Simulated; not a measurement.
# Electron bands of MoSe₂

Two layers of MoSe₂; a = 3.288 Å in the plane. These bands were computed with LDA and spin–orbit coupling (a plane-wave cutoff of 420 eV and 12 × 12 × 1 k-points). Dots are the computed points. Zero is the top of the valence band.

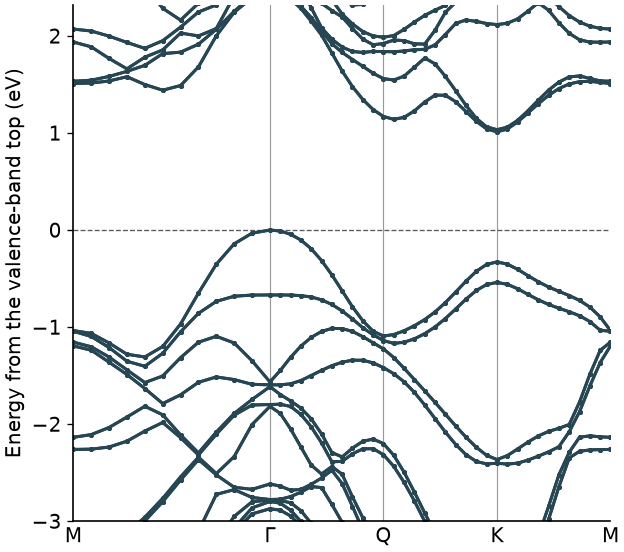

Along this path the valence-band top lies at Γ and the conduction-band bottom at K. The gap between them is 1.01 eV and indirect; the smallest vertical gap is 1.34 eV, at K. Gaps from LDA tend to fall short of measured ones, often by a third or more.

| point | highest filled (eV) | lowest empty (eV) | difference (eV) |
| --- | --- | --- | --- |
| M | −1.04 | 1.51 | 2.55 |
| Γ | 0.00 | 2.42 | 2.42 |
| Q | −1.09 | 1.17 | 2.26 |
| K | −0.33 | 1.01 | 1.34 |

Some of these levels lie outside the frame of the plot.

Run time: 2 min on 4 threads of Arm Neoverse V2, shared host (SCF and bands, LDA+D3(BJ), spin-orbit, MoSe2, 6 atoms, k-mesh 12×12×1, cutoff 420 eV).
